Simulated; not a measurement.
# BeSe3: the cost of one run

Computed with an electronic-structure code (DFT PBE, scalar-relativistic, plane waves, PAW, unless a step's input says otherwise).

### 1 The structure to begin with

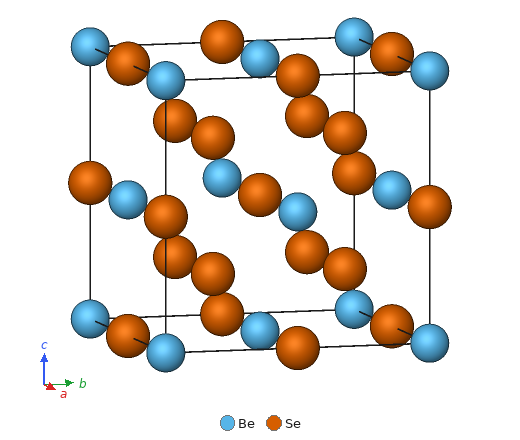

The starting structure, seen slightly off an axis (beryllium blue, selenium orange). Atoms on the faces are drawn again on the opposite ones. The cell drawn here is the conventional one.

As a file:

```
Be Se
1.0
     0.00000    3.30556    3.30556
     3.30556    0.00000    3.30556
     3.30556    3.30556    0.00000
Be Se
1 3
Direct
  0.00000 0.00000 0.00000
  0.25000 0.25000 0.25000
  0.75000 0.75000 0.75000
  0.50000 0.50000 0.50000
```

It is the end of an earlier relaxation with the same method, from a database cell with other species swapped in; it is a trial structure. At a tolerance of 0.05 Å it has space group Fm-3m (No. 225); it has 18.06 Å³/atom, an uncorrected energy of +0.71 eV/atom over the elements.

### 2 Static run: bands, density of states and charges

File input.yaml:

```yaml
crystal:
  lattice:
    - [0.0, 3.3055587647, 3.3055587647]
    - [3.3055587647, 0.0, 3.3055587647]
    - [3.3055587647, 3.3055587647, 0.0]
  atoms:
    - { symbol: Be, position: [0.0, 0.0, 0.0] }
    - { symbol: Se, position: [0.25, 0.25, 0.25] }
    - { symbol: Se, position: [0.75, 0.75, 0.75] }
    - { symbol: Se, position: [0.5, 0.5, 0.5] }
basis:
  ecutwfc: 420
kpoints:
  mp_grid: { grid: [12, 12, 12] }
  band_path:
    path:
      - [[0.0, 0.0, 0.0], [0.5, 0.0, 0.5], [0.625, 0.25, 0.625]]
      - [[0.375, 0.375, 0.75], [0.0, 0.0, 0.0], [0.5, 0.5, 0.5], [0.5, 0.25, 0.75], [0.5, 0.0, 0.5]]
    npoints: 14
hamiltonian:
  xc: pbe
scf:
  occupations: { method: gaussian, width: 0.1 }
  n_extra_bands: 10
output:
  forces: true
  stress: true
  eigenvalues: true
  populations: true
  dos: { projected: true, de: 0.02, nscf_kmesh: { grid: [15, 15, 15] } }
  bader: true
  write_density: true
  write_potential: true
  elf: true
  volumetric_format: npy
```

Started as:

```console
dft run input.yaml --threads 1 --pin off --max-ram 2560MiB --backend cpu --events-out ev --progress --plain --runs-dir out
```

What time and memory should one allow on 1 thread of Arm Neoverse V2, shared host?

About 40 s, with a peak of 0.44 GiB.
